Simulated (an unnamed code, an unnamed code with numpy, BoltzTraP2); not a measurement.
## BaO2: polar coupling, polarons and model mobilities

Wanted: Fröhlich constants, polaron energies and a first estimate of mobilities in BaO2. The cell was relaxed beforehand at this level; its volume lies 5.5 % under that of the starting entry.

Main program and level: unnamed code; DFT LDA, scalar-relativistic, plane waves, PAW.

## (1) Starting point

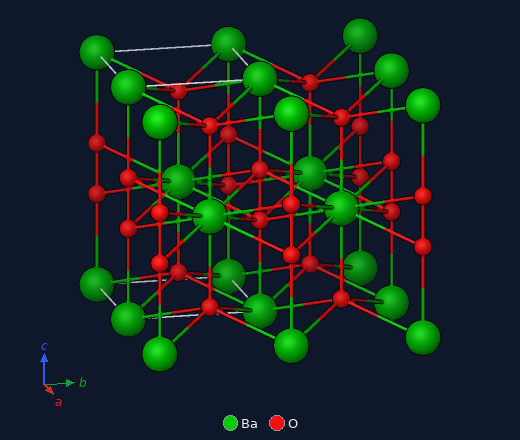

The cell as given, slightly off an axis (barium green, oxygen red). 2×2×1 cells are drawn. This picture shows the conventional cell, with its axes. Some periodic images of atoms are drawn too.

As a file:

```cif
data_structure
_symmetry_space_group_name_H-M 'I4/mmm'
_symmetry_Int_Tables_number 139
_cell_length_a 3.7340
_cell_length_b 3.7340
_cell_length_c 6.6406
_cell_angle_alpha 90.000
_cell_angle_beta 90.000
_cell_angle_gamma 90.000
_cell_volume 92.59
loop_
_atom_site_label
_atom_site_type_symbol
_atom_site_symmetry_multiplicity
_atom_site_Wyckoff_symbol
_atom_site_fract_x
_atom_site_fract_y
_atom_site_fract_z
_atom_site_occupancy
Ba1 Ba 2 a 0.00000 0.00000 0.00000 1
O1 O 4 e 0.00000 0.00000 0.39076 1
```

## (2) Tighter thresholds

The runs that follow take small differences, which need a base closer to rest than an ordinary relaxation gives.

input.yaml

```yaml
crystal:
  lattice:
    - [-1.8669933818, 1.8669933818, 3.3202988003]
    - [1.8669933818, -1.8669933818, 3.3202988003]
    - [1.8669933818, 1.8669933818, -3.3202988003]
  atoms:
    - { symbol: Ba, position: [0.0, 0.0, 0.0] }
    - { symbol: O, position: [0.3907567404, 0.3907567404, 0.0] }
    - { symbol: O, position: [0.6092432596, 0.6092432596, 0.0] }
kpoints:
  mp_grid: { grid: [10, 10, 10] }
hamiltonian:
  xc: lda
scf:
  occupations: { method: fixed }
output:
  forces: true
  stress: true
  eigenvalues: true
relax:
  adjacent_minimum: "off"
  f_tol: 0.001
  max_steps: 60
  cell: { stress_tol: 0.01 }
```

Started as:

```console
$ dft run input.yaml --threads 2 --pin off --max-ram 5120MiB --backend cpu --events-out ev --progress --plain --runs-dir out
```

Numbers of over 12 decimals in the logs are rounded to 6 here.

Log:

```text
Engine: dft, aarch64-unknown-linux-gnu
Pseudopotentials: kind: paw
Pseudopotential: Ba, paw, valence charge 10, recommended cutoff 420 eV (normal), Ba.paw
Pseudopotential: O, paw, valence charge 6, recommended cutoff 420 eV (normal), O.paw
Functional definition: SPW92
  exchange = slater_x
  correlation = pw_c
Crystal: 3 atoms, lattice volume = 46.294 Å³
Basis set: ecut = 420 eV, 887 PW (Γ)
[...]
F+E_penalty+E_count = -6891.05053545 eV   max|allowed force component| = 1.588e-5 eV/Å   (the final SCF, on the basis selected at the relaxed cell)
  cell:  # Å, volume = 46.2849 Å³
    - [-1.866887, 1.866887, 3.320040]
    - [1.866887, -1.866887, 3.320040]
    - [1.866887, 1.866887, -3.320040]
  atoms:
    - { symbol: Ba, position: [0, 0, 0] }
    - { symbol: O, position: [0.390754, 0.390754, 0] }
    - { symbol: O, position: [0.609246, 0.609246, 0] }
[key lines of the parts left out:]
SCF converged after 6 iterations
Free energy (F): -6891.050535 eV
Fermi energy:    9.153546 eV
P = ⅓ Tr σ = 0.0005 GPa (0.005 kbar)
```

Run time: 19 s. Hardware: 2 threads of Arm Neoverse V2, shared host; peak memory 0.36 GiB; 37 s of CPU time.

Little changed from the start: no atom moved by 0.005 Å and no cell edge by 0.1 %.

This step gave:

* free energy: -6891.0505 eV
* pressure: 4.83e-4 GPa
* energy per atom: -2297.0168 eV
* volume per atom: 15.43 Å³
* VBM k: -0.5, -0.5, -0.5
* CBM k: -0.5, -0.5, -0.5
* gap on the ground-state mesh: 1.933 eV
* direct gap on the ground-state mesh: 1.933 eV

## (3) Effective masses

Central differences along 13 directions give the curvature at each extremum. Two step lengths are used, which the caption names.

input.yaml

```yaml
crystal:
  lattice:
    - [-1.8668872952, 1.8668872952, 3.3200396429]
    - [1.8668872952, -1.8668872952, 3.3200396429]
    - [1.8668872952, 1.8668872952, -3.3200396429]
  atoms:
    - { symbol: Ba, position: [0.0, 0.0, 0.0] }
    - { symbol: O, position: [0.3907543551, 0.3907543551, 0.0] }
    - { symbol: O, position: [0.6092456449, 0.6092456449, 0.0] }
kpoints:
  mp_grid: { grid: [10, 10, 10] }
hamiltonian:
  xc: lda
scf:
  occupations: { method: gaussian, width: 0.01 }
  n_extra_bands: 9
output:
  eigenvalues: true
  eigenstates:
    kpoints:
      - [-0.5, -0.5, -0.5]
      - [-0.502376995, -0.497623005, -0.497623005]
      - [-0.497623005, -0.502376995, -0.497623005]
      - [-0.495772794, -0.495772794, -0.504227206]
      - [-0.5, -0.5, -0.496638422]
      - [-0.503361578, -0.496638422, -0.5]
      - [-0.498691703, -0.495330125, -0.501308297]
      - [-0.504669875, -0.501308297, -0.495330125]
      [... 98 more points cut here ...]
checkpoint:
  read: start.run
  write: ck
  compress: false
  write_wavefunctions: false
  write_every: 100000
```

Log:

```text
[...]
Crystal: 3 atoms, lattice volume = 46.285 Å³
Basis set: ecut = 420 eV, 887 PW (Γ)
Bands: 20, of which v1, the nominal top of the filled ones, is band 11 counted from 1 (10 counted from 0)
Symmetry: 16 space group operations
[...]
k-points: 102 of 1000
[...]
--- Band table (eV; the first three rows and the last of 102) ---
  k-point 0: bands = [... 7 lower, 5.4124, 5.4124, 7.8463, 7.8463, 12.3721, 13.9354, 14.6295, 16.4368, ... 5 higher]
  k-point 1: bands = [... 7 lower, 4.9024, 5.4434, 7.7056, 8.0748, 12.8434, 14.5000, 14.5965, 16.1885, ... 5 higher]
  k-point 2: bands = [... 7 lower, 4.2783, 5.5467, 7.3645, 8.5771, 14.1323, 14.5114, 15.3924, 15.9276, ... 5 higher]
  k-point 101: bands = [... 7 lower, 5.5192, 5.5192, 9.1535, 9.1535, 11.0867, 13.8152, 15.3504, 17.3486, ... 5 higher]
[key lines of the parts left out:]
SCF converged after 7 iterations
Free energy (F): -6891.050535 eV
Fermi energy:    10.120128 eV
```

Elapsed: 3.6 s, on 2 threads; peak memory 0.35 GiB; 7 s of CPU time.

This step gave:

* gap: 1.933 eV
* least direct gap at the extrema: 1.933 eV

Principal masses from central differences at 0.008 and 0.03 1/Å; none where several bands meet, where no mass tensor could be fitted or where the gap at the point is too small for a parabola. Band extrema:

```tsv
band	point	k1	k2	k3	valleys in the zone	degeneracy	E - E_VBM (eV)	direct gap there (eV)	m1 (m_e)	m2 (m_e)	m3 (m_e)	DOS mass of one valley (m_e)	conductivity mass (m_e)	non-parabolicity (1/eV)
conduction	M	-0.5	-0.5	-0.5	1	1	1.933	1.933	0.418	0.418	1.5	0.641	0.551	-
valence	M	-0.5	-0.5	-0.5	1	2	0	1.933	-	-	-	-	-	-
```

The refined gap is 1.933 eV, within a few meV of the value on the ground-state mesh. Spin–orbit coupling is left out, and with these heavy atoms it can move the edges and change the masses.

## (4) Deformation potentials

Levels of different cells share no zero. Differences between bands need none; single edges are taken against the potential at the nuclei.

This step: DFT LDA, scalar-relativistic, plane waves, PAW (unnamed code with numpy post-processing).

This step gave:

| Quantity | Value |
| --- | --- |
| modulus for uniform scaling (Voigt) | 91 GPa |
| conduction volume potential | 2.104 eV, from the electrostatic potential at the nuclei |
| valence volume potential | 1.841 eV, from the electrostatic potential at the nuclei |
| longitudinal constants | 150.4, 150.4, 188.3 GPa, along x, y and z of the run's Cartesian frame, ions relaxed |
| effective acoustic potentials | 2.34, 2.42 eV, electrons and holes, as the scattering model takes them: the volume part, with a shear part where a uniaxial potential or b and d were obtained; below cubic symmetry the r.m.s. over the strain directions that were run, each counted once |
| bulk modulus | 91 GPa |
| volume deformation potential of the gap | 0.263 eV, dE_gap/dlnV |
| pressure coefficient of the gap | -3.5 meV/GPa |

Central differences at +-0.005; hydro per unit volume strain; mean over a degenerate set; potential at the nuclei: smooth potential under a Gaussian of 0.2 Å, mean over atoms; neither reference gives absolute potentials. Deformation, by row:

```tsv
strain	band	point	kx (Å⁻¹)	ky (Å⁻¹)	kz (Å⁻¹)	dE/d(strain), from the electrostatic potential at the nuclei (eV)	the same from the deepest semicore band (eV)	lowest branch less the mean (eV)	highest branch less the mean (eV)
hydro	conduction	M	0	0	-0.946	2.104	-	-	-
hydro	valence	M	0	0	-0.946	1.841	-	0	0
xx	conduction	M	0	0	-0.946	1.743	-	-	-
xx	valence	M	0	0	-0.946	3.167	-	-1.089	1.089
zz	conduction	M	0	0	-0.946	2.819	-	-	-
zz	valence	M	0	0	-0.946	-0.689	-	0	0
```

One per cent more volume, by uniform scaling, moves the gap of 1.93 eV by +3 meV.

## (5) Zone-centre phonons and dielectric response

The response to fields and displacements at Γ gives ε∞, the Born charges and the optical modes.

This step: DFT LDA, scalar-relativistic, plane waves, PAW (unnamed code).

input.yaml, the sections that differ from step 3:

```yaml
scf:
  occupations: { method: fixed }
output:
  eigenvalues: true
phonons:
  method: dfpt
  dielectric: true
  rigid_motions: translations
# crystal, kpoints, hamiltonian: as in step 3
# checkpoint: removed
```

Log:

```text
[...]
Crystal: 3 atoms, lattice volume = 46.285 Å³
Basis set: ecut = 420 eV, 887 PW (Γ), exchange–correlation on 60×60×60 points (8 copies of the dense FFT grid, shifted against one another)
Bands: 15, of which v1, the nominal top of the filled ones, is band 11 counted from 1 (10 counted from 0)
[... 1 set-up line as in the run before ...]
k-points: 282 of 1000 (irreducible under 2 space group operations, time reversal used)
[...]
optical modes at Γ + LO–TO along q̂ = [1.0000, 0.0000, 0.0000]:
      ω (cm⁻¹)  modes    IR ((D/Å)²/amu)
[...]
optical modes at Γ + LO–TO along q̂ = [0.0000, 1.0000, 0.0000]:
      ω (cm⁻¹)  modes    IR ((D/Å)²/amu)
[...]
optical modes at Γ + LO–TO along q̂ = [0.0000, 0.0000, 1.0000]:
      ω (cm⁻¹)  modes    IR ((D/Å)²/amu)
        178.18      2            15.4546
        186.11      2             0.0000
        354.52      1             7.4563
        942.71      1             0.0000
[key lines of the parts left out:]
SCF converged after 8 iterations
Free energy (F): -6891.050537 eV
Fermi energy:    9.153544 eV
```

Wall time 70 s (2 threads); peak memory 1 GiB; 2.3 min of CPU time.

Numbers from this step:

```yaml
point_group: 4/mmm
```

ε∞:

```
3.61 0.00 0.00
0.00 3.61 0.00
0.00 0.00 3.93
```

ε₀ (ions relaxed, fixed cell):

```
14.83  0.00  0.00
 0.00 14.83  0.00
 0.00  0.00 12.89
```

Born charge (rows field, columns displacement) (e), principal values of the symmetric part by kind of site:

```tsv
atom	atoms with these values	low	middle	high	mean
Ba1	1	2.90	2.95	2.95	2.93
O2	2	-1.47	-1.47	-1.45	-1.47
```

In full for O2:

```
-1.47  0.00  0.00
 0.00 -1.47  0.00
 0.00  0.00 -1.45
```

Transverse modes. Infrared lines, with heights relative to the strongest:

```tsv
position (cm⁻¹)	label	IR intensity ((D/A)^2/amu), degenerate modes summed, relative
178	Eu	100
186	Eg	0.0
196	A2u	48
943	A1g	0.0
```

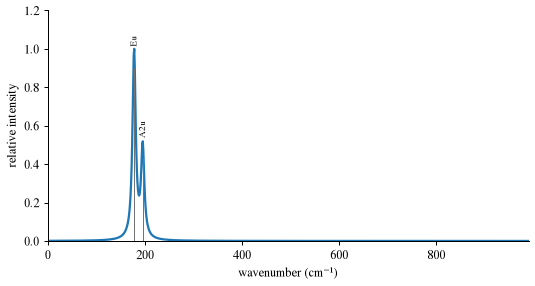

The infrared spectrum, broadened with Lorentzians of width 8 cm⁻¹; bars mark the lines.

No LO-TO term; unit eigenvectors of the mass-weighted matrix. Modes at Γ, with each element's share of the kinetic energy:

```tsv
mode	frequency (cm⁻¹)	symmetry	Ba %	O %
1	0.0	-	81	19
2	0.0	-	81	19
3	0.0	-	81	19
4	178.2	Eu	19	81
5	178.2	Eu	19	81
6	186.1	Eg	0	100
7	186.1	Eg	0	100
8	195.9	A2u	19	81
9	942.7	A1g	0	100
```

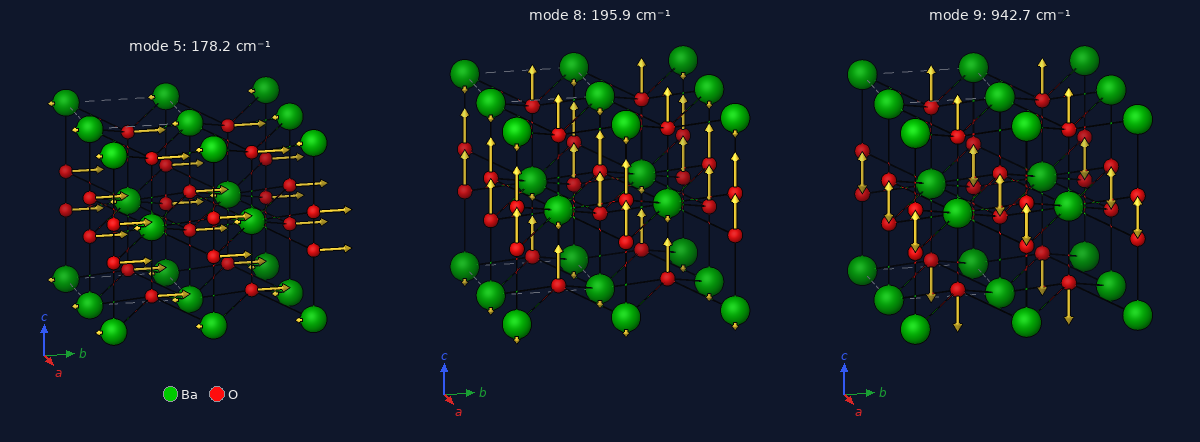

Displacement patterns of modes 5, 8 and 9 at Γ; arrows are exaggerated. 2×2×1 conventional cells are drawn. Some periodic images of atoms are drawn too.

The ions raise the dielectric constant from 3.72 to 14.2, as means over the axes. At Γ itself the modes leave out the LO-TO term; with it the longitudinal polar modes lie above their transverse partners.

## (6) Models fed with these numbers

The masses and dielectric data now enter closed formulas: Feynman's polaron for polar coupling, and, with the potentials and the stiffness, relaxation times for acoustic, polar and impurity scattering.

This step: DFT LDA, scalar-relativistic, plane waves, PAW (unnamed code with numpy post-processing).

Numbers from this step:

```yaml
electron_hydrogenic_level: 37.3 meV, effective-mass donor or acceptor, conductivity mass and static constant
electron_bohr_radius: 13.6 Å
```

Parabolic valleys; elastic rates added, polar scattering with in-scattering (Rode's ladder). Electrons at 300 K, model:

```tsv
n = N_ionised (cm^-3)	mobility (cm²/Vs)	|S| (uV/K)	conductivity (S/cm)	power factor (uW/cm K²)
1.00e15	36.2	984	0.00581	0.00562
1.00e16	36.1	785	0.0579	0.0357
1.00e17	35.5	588	0.568	0.197
1.00e18	32.6	395	5.23	0.814
1.00e19	26.3	214	42.2	1.92
1.00e20	25.6	82	411	2.76
```

Isotropic Froehlich model, one effective LO mode; binding, v, w, mass and radius near 0 K, while the mobility takes v and w at 300 K. Polarons, by row:

```tsv
carrier	Froehlich alpha	alpha hw (meV)	Feynman binding energy (meV)	v	w	model mass v²/w² (band masses)	radius (Å)	Hellwarth mobility at 300 K (cm²/Vs)
electron	2.78	124	129	3.34	2.54	1.72	16.9	13.6
hole	6.54	291	334	5.28	1.67	9.99	3.9	0.405
```

300 K, model. The mobility, electron, mobility by carriers:

```tsv
carriers (cm^-3)	mobility, electron, mobility (cm²/Vs)
1.0e15	36.2
1.0e16	36.1
1.0e17	35.5
1.0e18	32.6
1.0e19	26.3
1.0e20	25.6
```

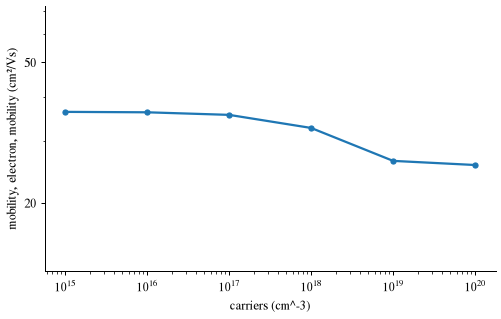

Mobility, electron, mobility against carriers.

Models at n = N_ionised = 1e16 cm^-3; no intervalley or optical deformation scattering. The electron mobility by temperature; values in cm²/Vs:

```tsv
temperature (K)	Hellwarth polaron	acoustic	polar optical	impurity	total
100	200	33400	1720	15600	1350
150	49.2	18200	278	25200	264
200	25.3	11800	103	35900	101
300	13.6	6430	36.5	59500	36.1
400	10.2	4180	21.8	85700	21.6
500	8.59	2990	16.2	1.1e5	16.1
700	7.04	1800	11.8	1.8e5	11.7
```

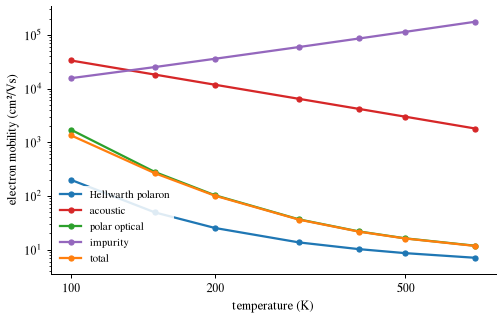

Electron mobility against temperature.

Models at n = N_ionised = 1e16 cm^-3; no intervalley or optical deformation scattering. The hole mobility, Hellwarth polaron by temperature:

```tsv
temperature (K)	hole mobility, Hellwarth polaron (cm²/Vs)
100	8.21
150	1.82
200	0.833
300	0.405
400	0.313
500	0.284
700	0.27
```

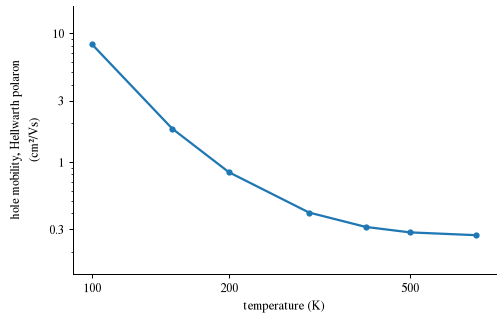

Hole mobility, Hellwarth polaron against temperature.

Formulas: α = (e²/4πε₀ħ)(1/ε∞ − 1/ε₀)√(m/2ħω) with the density-of-states mass of one valley; Feynman's variational v and w at temperature (Ōsaka), with Hellwarth's mobility on the conductivity mass; acoustic rate ∝ D² kT g(E)/C; Brooks–Herring impurities; elastic rates added at each energy, and the polar term solved with its in-scattering on Rode's ladder of energies E ± ħω; hydrogenic level 13.6 eV · m/ε₀² on the conductivity mass. The relaxation-time rows were computed again from the same inputs, since a first pass had left out the in-scattering and read low.

The models took:

| Item | Value |
| --- | --- |
| masses from | DFT LDA, scalar-relativistic, plane waves, PAW  |
| coupling from | DFT LDA, scalar-relativistic, plane waves, PAW  |
| ε∞ | 3.719  |
| ε static | 14.18  |
| LO energy | 44.49 meV, effective (Hellwarth-Biaggio B) |
| longitudinal modulus | 163 GPa |
| potential reference | electrostatic potential at the nuclei  |
| electron DOS mass | 0.641 m_e, one valley and band |
| electron conductivity mass | 0.551 m_e |
| electron valleys or bands | 1  |
| electron deformation potential | 2.34 eV (0.5 at least) |
| hole DOS mass | 3.56 m_e, one valley and band |
| hole conductivity mass | 2.57 m_e |
| hole valleys or bands | 2  |

## (7) Results

```
electron polaron                           : α = 2.78, binding 129 meV, Hellwarth mobility (polar modes) 13.6 cm²/Vs at 300 K
hole polaron                               : α = 6.54, binding 334 meV, Hellwarth mobility (polar modes) 0.405 cm²/Vs at 300 K
electron mobility, model, 300 K, 1e17 cm⁻³ : 35.5 cm²/Vs
electron hydrogenic level                  : 37.3 meV, effective-mass donor or acceptor, conductivity mass and static constant
electron bohr radius                       : 13.6 Å
```

The relaxation-time mobilities include in-scattering, computed again from the inputs after a first pass without it. The electron couples with intermediate strength, and forms a large polaron of raised mass. The hole couples strongly (α over 6): the continuum model fails near the lattice spacing, and a small polaron is likely. No relaxation-time mobility is given for the hole: its polar coupling is too strong for a scattering picture. The continuum model cannot tell whether a carrier traps itself on a few atoms, as holes do in many halides and oxides. Two models stand side by side: the polaron model dresses the carrier and counts polar modes alone, while the relaxation-time model keeps the bare mass and adds acoustic and impurity scattering, so their mobilities need not agree. Hellwarth's formula also reads low where kT is well under the phonon energy, by about 3kT/2ħω. For electrons at 300 K and 1e16 cm⁻³ the polar optical scattering limits the model's mobility. The masses differ strongly by direction, which one averaged mobility hides. These are closed-form models on parabolic, isotropic bands, good for trends. They leave out intervalley, optical deformation and piezoelectric scattering, so where polar coupling is weak the mobilities can be several times too high, for holes up to ten times. Semilocal functionals usually give gaps that are too small, and light masses that are too light along with them. Spin–orbit coupling is left out, which can shift and split bands of the heavier elements. Heavy hole masses rest on level differences of a few meV, which the changing plane-wave count disturbs at this cutoff; they can be off by a quarter. Below cubic symmetry pressure strains the axes unequally, so the pressure coefficient is built from the potentials along the axes and differs from −a/B.

[Launcher and loader lines and one remark on files are left out of these logs.]

[Logs are printed without paths, hosts, clocks, repeated set-up lines and the standing remarks that a program may print on its own settings, such as how far it seeks lower states.]

[Hosts, paths, dates, database ids (printed as entryN), source tags and the programs' standing remarks are cut or masked in the printed files.]
